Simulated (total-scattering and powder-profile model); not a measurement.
# How small crystallites broaden the lines of B₆Si

B₆Si in the cubic space group Pm3̄m; a = 4.130 Å. The lines were simulated for X-rays of 0.4959 Å with everything equal but the crystallites: large ones, ones of 12 nm and 5 nm, and ones with a microstrain of 0.4 %. The left panel shows the shape that the simulation gives one line, without its neighbours; the right one shows the widths of all lines.

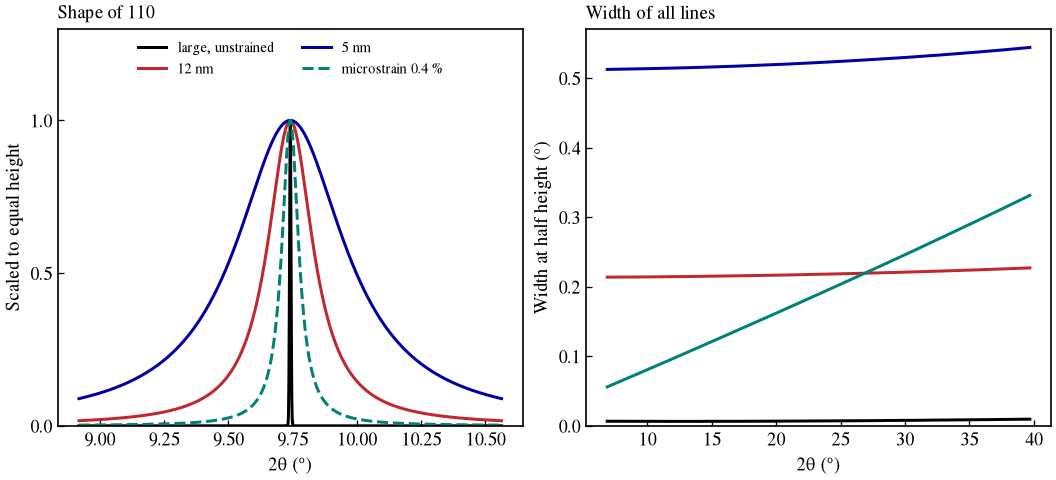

(110) at 9.7° is 0.006° wide for large, unstrained crystallites, which is the instrument's share, and 0.513° for crystallites of 5 nm. Scherrer's formula D = 0.9λ/(β cos θ), with the difference of 0.507° as β, gives 5.1 nm, close to the 5 nm put in. Microstrain, a spread of the lattice constants, broadens lines by 4ε tan θ and so acts most at high angles (0.056° to 0.331° wide over this range at 0.4 %), while the size broadens them by 1/cos θ, nearly evenly at low angles. That difference tells the two apart.
